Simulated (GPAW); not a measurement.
**TaF3: what the settings do to the optical spectrum**

Settings are changed, step by step, from a base run on TaF3.

Program: GPAW 26.7.0. Level of theory: DFT, RPBE, plane-wave PAW (GPAW data sets), scalar-relativistic, RPA, optical limit. Results are calculated unless marked as measured.

## Step 1: Set-up

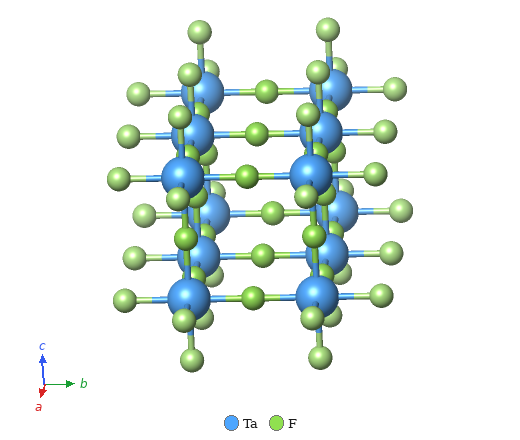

The cell as given, slightly off an axis (tantalum blue, fluorine green). 2×1×1 cells are drawn. Some periodic images of atoms are drawn too.

## Step 2: Ground state

First the ground state: is it a metal or has it a gap?

This step: DFT, RPBE, plane-wave PAW (GPAW data sets), scalar-relativistic, ground state (GPAW 26.7.0).

Contents of gs.py:

```python
from ase import Atoms
from ase.dft.bandgap import bandgap
from gpaw import GPAW, PW, FermiDirac

atoms = Atoms(['Ta', 'F', 'F', 'F'],
              cell=[[3.90120000, 0.00000000, 0.00000000],
                    [0.00000000, 3.90120000, 0.00000000],
                    [0.00000000, 0.00000000, 3.90120000]],
              scaled_positions=[[0.00000000, 0.00000000, 0.00000000],
                                [0.00000000, 0.00000000, 0.50000000],
                                [0.00000000, 0.50000000, 0.00000000],
                                [0.50000000, 0.00000000, 0.00000000]],
              pbc=[True, True, True])
atoms.calc = GPAW(mode=PW(450), xc='RPBE', kpts={'size': (6, 6, 6), 'gamma': True},
                  occupations=FermiDirac(0.05), maxiter=150, txt='gs.txt')
print('energy (eV)', atoms.get_potential_energy())
print('Fermi level (eV)', atoms.calc.get_fermi_level())
print('valence electrons', atoms.calc.get_number_of_electrons())
print('gap (eV)', bandgap(atoms.calc, output=None)[0])
print('direct gap (eV)', bandgap(atoms.calc, direct=True, output=None)[0])
atoms.calc.write('gs.gpw')
```

On the command line:

```sh
$ OMP_NUM_THREADS=1 python gs.py
```

Numbers of over 12 decimals in the logs are rounded to 6 here.

What it wrote:

```text
__  _  _
 | _ |_)|_||  |
 |__||  | ||/\| - 26.7.0

Versions:
  Python: 3.12.14
  ASE:    3.29.0
  Numpy:  2.5.5
  Scipy:  1.18.1
  Libxc:  7.0.0

Input parameters:
  mode=PW(ecut=450.000000),
  kpts=MonkhorstPack(size=(6, 6, 6), gamma=True),
  maxiter=150,
  occupations=Occupations(name='fermi-dirac', width=0.05, fixmagmom=False),
  xc=XC(name='RPBE')

Diagonalizing LCAO Hamiltonian
Converting LCAO to pw mode
[...]
| band index |      eig [eV] | occ [0-2] |
|          0 |       -62.391 |     2.000 |
|        ... |               |           |
|         12 |        -1.648 |     2.000 |
|         13 |        -1.599 |     2.000 |
[...]
|         23 |        17.233 |     0.000 |
|         24 |        17.233 |     0.000 |

No gap
No difference between direct/indirect transitions

--- standard output ---
energy (eV) -21.434459
Fermi level (eV) 7.704654
valence electrons 34.0
gap (eV) 0.0
direct gap (eV) 0.0
[key lines of the parts left out:]
Converged in 9 steps
Free energy:     -21.446145
dipole moment: (-37.149739, -37.149739, -37.149739)  # |e|*Ang
```

The job ended after 8.8 s (1 thread of Arm Neoverse V2, shared host; peak memory 0.15 GiB).

This step gave:

- energy: -21.43 eV
- Fermi energy: 7.705 eV
- electrons: 34

There are states at the Fermi level within the smearing, so the occupations stay smeared and the carriers get a Drude term.

## Step 3: Bands for the response

The response needs many more empty bands than the density does.

This step: DFT, RPBE, plane-wave PAW (GPAW data sets), scalar-relativistic, bands at fixed density (GPAW 26.7.0).

Contents of nscf.py:

```python
from ase.dft.bandgap import bandgap
from gpaw import GPAW, FermiDirac

calc = GPAW('gs.gpw').fixed_density(kpts={'size': (8, 8, 8), 'gamma': True}, nbands=53, convergence={'bands': 47},
                                    occupations=FermiDirac(0.05), txt='nscf.txt')
print('gap (eV)', bandgap(calc, output=None)[0])
print('direct gap (eV)', bandgap(calc, direct=True, output=None)[0])
print('top band over the Fermi level (eV)', min(calc.get_eigenvalues(kpt=k)[46] for k in range(len(calc.get_ibz_k_points()))) - calc.get_fermi_level())
calc.write('full.gpw', mode='all')
```

On the command line:

```sh
$ OMP_NUM_THREADS=1 python nscf.py
```

What it wrote:

```text
Diagonalizing LCAO Hamiltonian
Converting LCAO to pw mode
convergence criteria:
- Maximum integral of absolute [eigenst]ate change: 4e-08 eV^2 / valence electron
maximum number of iterations: 150

SCF iterations
|iter     |      energy | eigst |  dens |
|iter:   1||             | +3.27 |       |
|iter:   2||             | +2.00 |       |
|iter:   3||             | +0.90 |       |
[...]
|iter:  12||             | -6.79 |       |
|iter:  13||             | -7.27 |       |
|iter:  14||             | -7.73c|       |
SCF steps: 14
  __  _  _
 | _ |_)|_||  |
 |__||  | ||/\| - 26.7.0

Versions:
  Python: 3.12.14
  ASE:    3.29.0
  Numpy:  2.5.5
  Scipy:  1.18.1
  Libxc:  7.0.0

Input parameters:
  mode=PW(ecut=450.000000),
  convergence={'bands': 47},
  gpts=array([20, 20, 20]),
  kpts=MonkhorstPack(size=(8, 8, 8), gamma=True),
  maxiter=150,
  nbands=53,
  occupations=Occupations(name='fermi-dirac', width=0.05, fixmagmom=False),
  parallel={},
  xc=XC(name='RPBE')

--- standard output ---
gap (eV) 0.0
direct gap (eV) 0.0
top band over the Fermi level (eV) 28.860725
```

Run time: 37 s. Hardware: 1 thread; peak memory 0.19 GiB.

## Step 4: Dielectric function, RPA

Transitions between filled and empty bands, summed over the zone, give the optical response, so mesh, band count and broadening shape it.

The induced potential is part of this response.

This step: DFT, RPBE, plane-wave PAW (GPAW data sets), scalar-relativistic, RPA, optical limit (GPAW 26.7.0).

Contents of df.py:

```python
from gpaw.response.df import DielectricFunction

df = DielectricFunction('full.gpw', frequencies={'type': 'nonlinear', 'domega0': 0.03, 'omega2': 8},
                        ecut=50,
                        eta=0.1,
                        nbands=47,
                        rate=0.2,
                        txt='df.txt')
for direction in ['x']:
    df.get_dielectric_function(xc='RPA', direction=direction, filename=f'df_{direction}.csv')
```

On the command line:

```sh
$ OMP_NUM_THREADS=1 python df.py
```

What it wrote:

```text
Using integrator: PointIntegrator
NonLinearFrequencyDescriptor(from 0.000 to 102.839 eV, 543 points)
Nonperiodic BCs:  [False False False]
Using integrator: PointIntegrator
NonLinearFrequencyDescriptor(from 0.000 to 102.839 eV, 543 points)
Nonperiodic BCs:  [False False False]
Using integrator: PointIntegrator

Calculating chi0 body with:
    Ground state adapter containing:
    Number of spins: 1
    Number of kpoints: 512
    Number of irreducible kpoints: 35
    Number of completely occupied states: 16
    Number of partially occupied states: 20

[...]
Integral kind: spectral function wings

Calculating drude chi0 with:
    Number of frequency points:543
    Plasma frequency decay rate: 0.2 eV

    Ground state adapter containing:
    Number of spins: 1
    Number of kpoints: 512
    Number of irreducible kpoints: 35
    Number of completely occupied states: 16
    Number of partially occupied states: 20

Symmetries of q_c:
    Direct symmetries (Uq -> q): 48
    Indirect symmetries (TUq -> q): 0
In total 48 allowed symmetries.

35 groups of equivalent kpoints. 93.1640625% reduction.

Integral kind: intraband
Plasma frequency:
[[2.48+0.j 0.  -0.j 0.  +0.j]
 [0.  -0.j 2.48+0.j 0.  +0.j]
 [0.  +0.j 0.  +0.j 2.48+0.j]]
```

The job ended after 8 s (1 thread; peak memory 0.3 GiB).

This step gave:

```
centre of weight of the strongest loss peak in the window : 1.826 eV
```

The Im ε, E ∥ x has structure finer than the step of the table below, so its rows give means over 1 eV, whole bins alone (the curve runs from 0.619 to 25.0 eV). Peaks (eV: height): 9.8: 2.81, 10.8: 1.55, 13.1: 2.49, 13.8: 2.89, 16.2: 1.32, 21.6: 0.969.

Sum at mesh points, not converged in k. Table of Im ε, E ∥ x by photon energy; means over each step:

| photon energy (eV) | Im ε, E ∥ x |
| --- | --- |
| 2 | 0.386 |
| 3 | 0.128 |
| 4 | 0.0614 |
| 5 | 0.0338 |
| 6 | 0.0312 |
| 7 | 0.0974 |
| 8 | 0.128 |
| 9 | 0.598 |
| 10 | 1.92 |
| 11 | 1.12 |
| 12 | 1.63 |
| 13 | 2.32 |
| 14 | 2.15 |
| 15 | 0.860 |
| 16 | 0.975 |
| 17 | 0.683 |
| 18 | 0.771 |
| 19 | 0.783 |
| 20 | 0.858 |
| 21 | 0.847 |
| 22 | 0.729 |
| 23 | 0.404 |
| 24 | 0.373 |

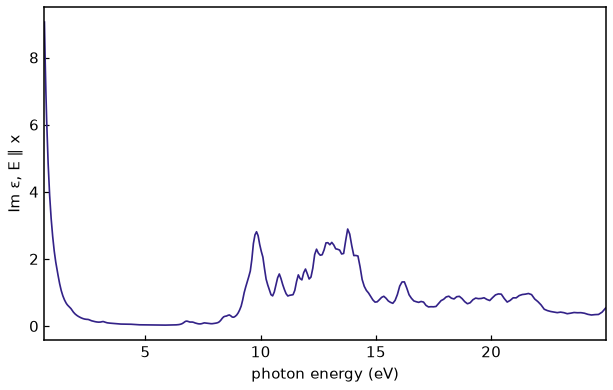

Im ε, E ∥ x, plotted against photon energy.

## Step 5: Local-field cutoff, 20 eV

Local fields come from the short-wavelength part of the response; the cutoff sets how many plane waves describe it.

Changes to df.py since step 4:

```diff
@@ -3,3 +3,3 @@
 df = DielectricFunction('full.gpw', frequencies={'type': 'nonlinear', 'domega0': 0.03, 'omega2': 8},
-                        ecut=50,
+                        ecut=20,
                         eta=0.1,
```

On the command line:

```sh
$ OMP_NUM_THREADS=1 python df.py
```

What it wrote:

```text
Using integrator: PointIntegrator
NonLinearFrequencyDescriptor(from 0.000 to 102.839 eV, 543 points)
Nonperiodic BCs:  [False False False]
Using integrator: PointIntegrator
NonLinearFrequencyDescriptor(from 0.000 to 102.839 eV, 543 points)
Nonperiodic BCs:  [False False False]
Using integrator: PointIntegrator

Calculating chi0 body with:
    Ground state adapter containing:
    Number of spins: 1
    Number of kpoints: 512
    Number of irreducible kpoints: 35
    Number of completely occupied states: 16
    Number of partially occupied states: 20

[...]
Integral kind: spectral function wings

Calculating drude chi0 with:
    Number of frequency points:543
    Plasma frequency decay rate: 0.2 eV

    Ground state adapter containing:
    Number of spins: 1
    Number of kpoints: 512
    Number of irreducible kpoints: 35
    Number of completely occupied states: 16
    Number of partially occupied states: 20

Symmetries of q_c:
    Direct symmetries (Uq -> q): 48
    Indirect symmetries (TUq -> q): 0
In total 48 allowed symmetries.

35 groups of equivalent kpoints. 93.1640625% reduction.

Integral kind: intraband
Plasma frequency:
[[2.48+0.j 0.  -0.j 0.  +0.j]
 [0.  -0.j 2.48+0.j 0.  +0.j]
 [0.  +0.j 0.  +0.j 2.48+0.j]]
```

Wall time 7.3 s (1 thread); peak memory 0.23 GiB.

Numbers from this step:

```
centre of weight of the strongest loss peak in the window : 1.815 eV
```

The local-field cutoff is low, so local fields may not be converged.

The Im ε has structure finer than the step of the table below, so its rows give means over 1 eV, whole bins alone (the curve runs from 0.619 to 25.0 eV). Peaks (eV: height): base run 9.8: 2.81, 10.8: 1.55, 13.1: 2.49, 13.8: 2.89, 16.2: 1.32, 21.6: 0.969; local-field cutoff, 20 eV 9.8: 2.94, 10.8: 1.56, 13.8: 2.91, 16.2: 1.35, 21.5: 1.06.

The runs together. The Im ε by photon energy; means over each step:

| photon energy (eV) | base run | local-field cutoff, 20 eV |
| --- | --- | --- |
| 2 | 0.386 | 0.386 |
| 3 | 0.128 | 0.129 |
| 4 | 0.0614 | 0.0619 |
| 5 | 0.0338 | 0.0341 |
| 6 | 0.0312 | 0.0315 |
| 7 | 0.0974 | 0.0976 |
| 8 | 0.128 | 0.131 |
| 9 | 0.598 | 0.636 |
| 10 | 1.92 | 1.98 |
| 11 | 1.12 | 1.13 |
| 12 | 1.63 | 1.64 |
| 13 | 2.32 | 2.33 |
| 14 | 2.15 | 2.17 |
| 15 | 0.860 | 0.864 |
| 16 | 0.975 | 0.999 |
| 17 | 0.683 | 0.707 |
| 18 | 0.771 | 0.802 |
| 19 | 0.783 | 0.818 |
| 20 | 0.858 | 0.903 |
| 21 | 0.847 | 0.923 |
| 22 | 0.729 | 0.755 |
| 23 | 0.404 | 0.427 |
| 24 | 0.373 | 0.405 |

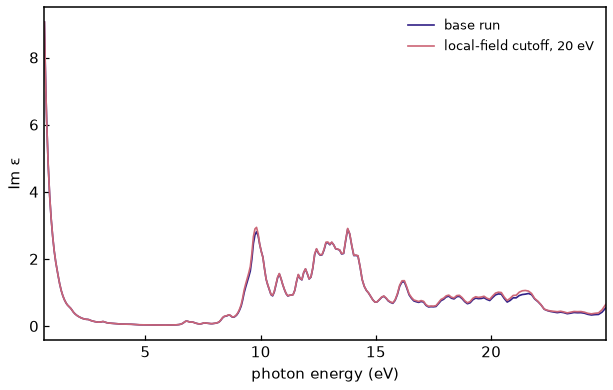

Im ε, plotted against photon energy.

The centre of weight of the strongest loss peak goes from 1.83 to 1.81 eV, at about the same cost with the bands' step included (this step alone took 7.3 s, against 8 s).

## Step 6: Another setting tried

In this try the input is made faulty on purpose, to show what that does.

Changes to df.py since step 5:

```diff
@@ -3,3 +3,3 @@
 df = DielectricFunction('full.gpw', frequencies={'type': 'nonlinear', 'domega0': 0.03, 'omega2': 8},
-                        ecut=20,
+                        ecut=50,
                         eta=0.1,
@@ -7,2 +7,3 @@
                         rate=0.2,
+                        intraband=False,
                         txt='df.txt')
```

On the command line:

```sh
$ OMP_NUM_THREADS=1 python df.py
```

What it wrote:

```text
Using integrator: PointIntegrator
NonLinearFrequencyDescriptor(from 0.000 to 102.839 eV, 543 points)
Nonperiodic BCs:  [False False False]
Using integrator: PointIntegrator
NonLinearFrequencyDescriptor(from 0.000 to 102.839 eV, 543 points)
Nonperiodic BCs:  [False False False]

Calculating chi0 body with:
    Ground state adapter containing:
    Number of spins: 1
    Number of kpoints: 512
    Number of irreducible kpoints: 35
    Number of completely occupied states: 16
    Number of partially occupied states: 20

    Linear response parametrization:
    q_c: [0.0, 0.0, 0.0]
    Number of frequency points: 543
    Planewave cutoff: 50.0
    Number of bands: 47
    Number of planewaves: 57
    Broadening (eta): 0.1

Integrating chi0 body.

Symmetries of q_c:
    Direct symmetries (Uq -> q): 48
    Indirect symmetries (TUq -> q): 0
In total 48 allowed symmetries.

35 groups of equivalent kpoints. 93.1640625% reduction.

Integral kind: spectral function

Calculating chi0 optical extensions with:
    Ground state adapter containing:
    Number of spins: 1
    Number of kpoints: 512
    Number of irreducible kpoints: 35
    Number of completely occupied states: 16
    Number of partially occupied states: 20

    Linear response parametrization:
    Number of frequency points: 543
    Planewave cutoff: 50.0
    Number of bands: 47
    Number of planewaves: 57
    Broadening (eta): 0.1
Integrating chi0 head and wings.

Symmetries of q_c:
    Direct symmetries (Uq -> q): 48
    Indirect symmetries (TUq -> q): 0
In total 48 allowed symmetries.

35 groups of equivalent kpoints. 93.1640625% reduction.

Integral kind: spectral function wings
```

Wall time 7.7 s (1 thread); peak memory 0.3 GiB.

The run finished. A setting was moved off its sound value on purpose, so it serves as a test and not as the result.

The fault put into the input: the carriers' term left out of a metal.

The cure is to go back to the base run's input.

Another loss peak is now the strongest, at 22.0 eV against 1.83 eV before, at about the same cost with the bands' step included (this step alone took 7.7 s, against 8 s).

The Im ε has structure finer than the step of the table below, so its rows give means over 1 eV, whole bins alone (the curve runs from 0.619 to 25.0 eV). Peaks (eV: height): sound run 9.8: 2.81, 10.8: 1.55, 13.1: 2.49, 13.8: 2.89, 16.2: 1.32, 21.6: 0.969; this run 9.8: 2.81, 10.8: 1.55, 13.8: 2.89, 16.2: 1.32, 21.6: 0.969.

The runs together. Im ε against photon energy; means over each step:

```csv
photon energy (eV),sound run,this run
2,0.386,0.0425
3,0.128,0.0324
4,0.0614,0.0218
5,0.0338,0.0137
6,0.0312,0.0196
7,0.0974,0.0901
8,0.128,0.123
9,0.598,0.595
10,1.92,1.92
11,1.12,1.12
12,1.63,1.63
13,2.32,2.32
14,2.15,2.15
15,0.860,0.859
16,0.975,0.975
17,0.683,0.682
18,0.771,0.771
19,0.783,0.783
20,0.858,0.858
21,0.847,0.847
22,0.729,0.729
23,0.404,0.404
24,0.373,0.373
```

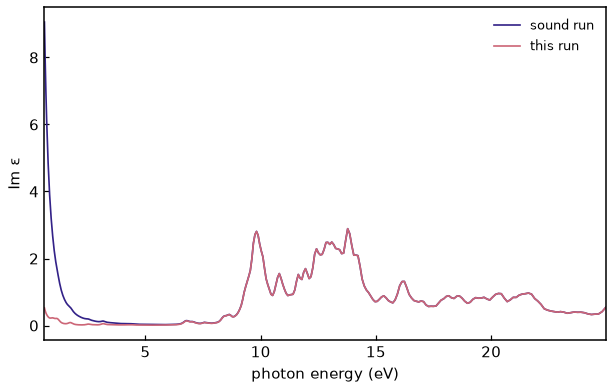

Im ε, plotted against photon energy.

## Step 7: Fewer bands

Transitions reach only as high as the empty bands summed, and the bands left out also lower the static response.

Changes to df.py since step 6:

```diff
@@ -5,5 +5,4 @@
                         eta=0.1,
-                        nbands=47,
+                        nbands=27,
                         rate=0.2,
-                        intraband=False,
                         txt='df.txt')
```

On the command line:

```sh
$ OMP_NUM_THREADS=1 python df.py
```

What it wrote:

```text
Using integrator: PointIntegrator
NonLinearFrequencyDescriptor(from 0.000 to 81.948 eV, 522 points)
Nonperiodic BCs:  [False False False]
Using integrator: PointIntegrator
NonLinearFrequencyDescriptor(from 0.000 to 81.948 eV, 522 points)
Nonperiodic BCs:  [False False False]
Using integrator: PointIntegrator

Calculating chi0 body with:
    Ground state adapter containing:
    Number of spins: 1
    Number of kpoints: 512
    Number of irreducible kpoints: 35
    Number of completely occupied states: 16
    Number of partially occupied states: 20

[...]
Integral kind: spectral function wings

Calculating drude chi0 with:
    Number of frequency points:522
    Plasma frequency decay rate: 0.2 eV

    Ground state adapter containing:
    Number of spins: 1
    Number of kpoints: 512
    Number of irreducible kpoints: 35
    Number of completely occupied states: 16
    Number of partially occupied states: 20

Symmetries of q_c:
    Direct symmetries (Uq -> q): 48
    Indirect symmetries (TUq -> q): 0
In total 48 allowed symmetries.

35 groups of equivalent kpoints. 93.1640625% reduction.

Integral kind: intraband
Plasma frequency:
[[2.48+0.j 0.  -0.j 0.  +0.j]
 [0.  -0.j 2.48+0.j 0.  +0.j]
 [0.  +0.j 0.  +0.j 2.48+0.j]]
```

Wall time 5.3 s (1 thread); peak memory 0.3 GiB.

Read-outs, printed or worked out from the files:

```
centre of weight of the strongest loss peak in the window : 1.918 eV
```

The runs together. Im ε against photon energy; read off at these points:

```csv
photon energy (eV),base run,fewer bands
1.0,2.51,2.51
2.0,0.331,0.330
3.0,0.116,0.116
4.0,0.0583,0.0604
5.0,0.0344,0.0348
6.0,0.0293,0.0295
7.0,0.118,0.127
8.0,0.0800,0.0832
9.0,0.369,0.389
9.8,2.78,2.74
10.0,2.30,2.34
10.8,1.54,1.56
11.0,1.15,1.17
12.0,1.60,-
13.0,2.42,-
13.8,2.85,-
14.0,2.23,-
15.0,0.716,-
16.0,1.11,-
17.0,0.725,-
18.0,0.837,-
19.0,0.672,-
20.0,0.805,-
21.0,0.840,-
22.0,0.742,-
23.0,0.414,-
24.0,0.387,-
```

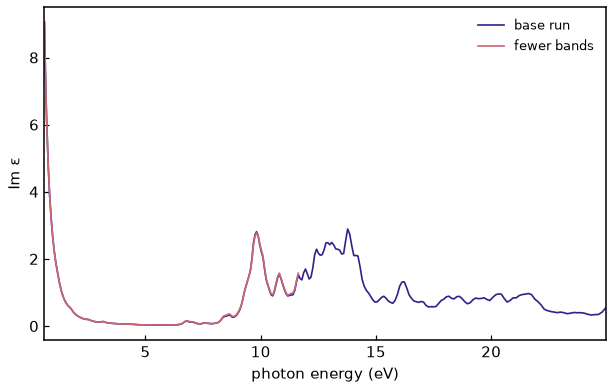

Im ε, plotted against photon energy.

The centre of weight of the strongest loss peak goes from 1.83 to 1.92 eV, at about the same cost with the bands' step included (this step alone took 5.3 s, against 8 s).

## Step 8: Cost and result

Missteps, static runs and runs along another axis are left out of this table.

Times include the step that made the bands; memory is that of the last step alone.

Times are for 1 thread of Arm Neoverse V2, shared host. Results by setting:

| no. | run | centre of weight of the strongest loss peak in the window (eV) | time | memory (GiB) |
| --- | --- | --- | --- | --- |
| 1 | dielectric function, RPA | 1.826 | 45 s | 0.3 |
| 2 | local-field cutoff, 20 eV | 1.815 | 45 s | 0.23 |
| 3 | fewer bands | 1.918 | 43 s | 0.3 |

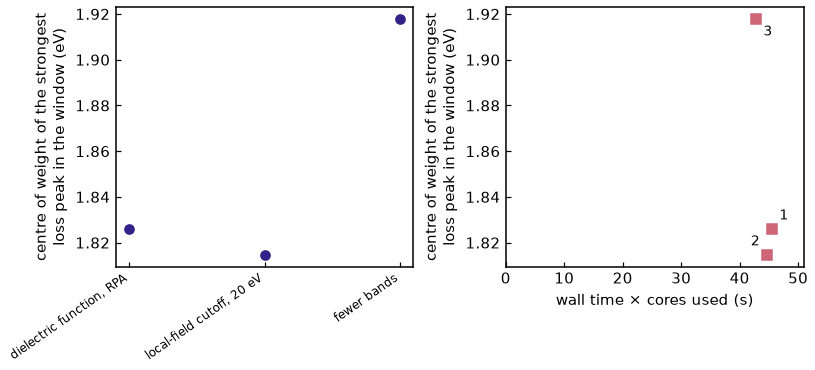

The series as plots; the last panel sets the first result against cost, with the runs numbered as in the table.

## Step 9: What came out

| Item | Value |
| --- | --- |
| centre of weight of the strongest loss peak in the window, first axis | 1.83 eV |

**Reading.** The centre of weight of the loss peak, missteps apart, moves most in “fewer bands” (+5 %). It changes by under 1 % in “local-field cutoff, 20 eV”. The carriers' damping of 0.2 eV is typed, not computed; it shapes the response at the lowest energies. The run has no spin polarisation; magnetic order or correlation, untested here, could change the spectrum. Spin-orbit coupling is left out although heavy atoms are present. In this version of GPAW the matrix elements of the optical limit are incomplete, which can lower ε − 1 by up to a tenth where first-row anions or d states rule, and shift it by more in d metals. GPAW's carrier term has the form −ωp²/(ω + i·rate)², which damps like twice the rate and fails at low energy, so the curves leave the lowest energies out. In the base run the sum runs over mesh points 0.20 Å⁻¹ apart with no interpolation, so peaks are partly noise of the mesh, and the Drude plasma energy, a sum over the Fermi surface, isn't converged.

[Machine, clock and banner lines and Python warnings are left out of the logs.]

[Logs are printed without paths, hosts, clocks, repeated set-up lines and the standing remarks that a program may print on its own settings, such as how far it seeks lower states.]

[Hosts, paths, dates, database ids (printed as entryN), source tags and the programs' standing remarks are cut or masked in the printed files.]
